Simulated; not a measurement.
# Energy along a hop: V_Na in Na₃BrO

A Na vacancy in Na₃BrO (Pm3̄m), in a supercell of 60 atoms with charge −1. A path for a Na atom between two relaxed sites was found by the nudged elastic band method with five images, the highest of which climbs to the saddle (PBEsol). Points are images; the line only guides the eye.

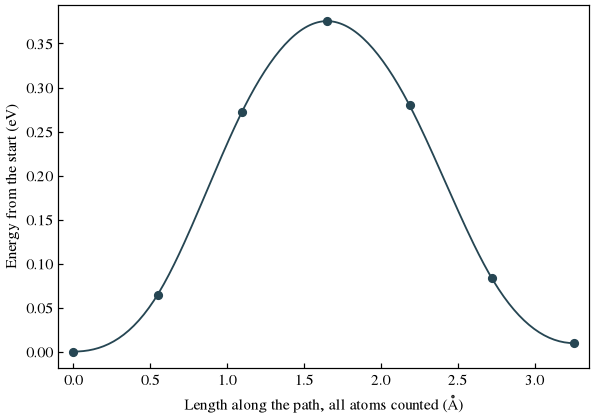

The barrier is 0.38 eV, the same both ways to within 0.01 eV. At the highest image the moving Na atom is 2.13 Å from its nearest neighbour, an O atom, against 2.22 Å at the start. With an assumed attempt frequency of 10¹³ per second, that means about 4.9 × 10⁶ hops per second at 300 K. No image-charge correction is applied; it largely cancels along a path at fixed charge. The host's structure is taken as given; whether Na₃BrO has it at room conditions isn't tested.

Values given without a source come from calculations.

The run (nudged elastic band, PBEsol, Na35Br12O12, 59 atoms, charge -1, k-mesh 1×1×1, cutoff 420 eV) took 9.6 s on 1 × NVIDIA GB200 (shared by up to 2 runs) with 32 threads of Arm Neoverse V2, shared host.
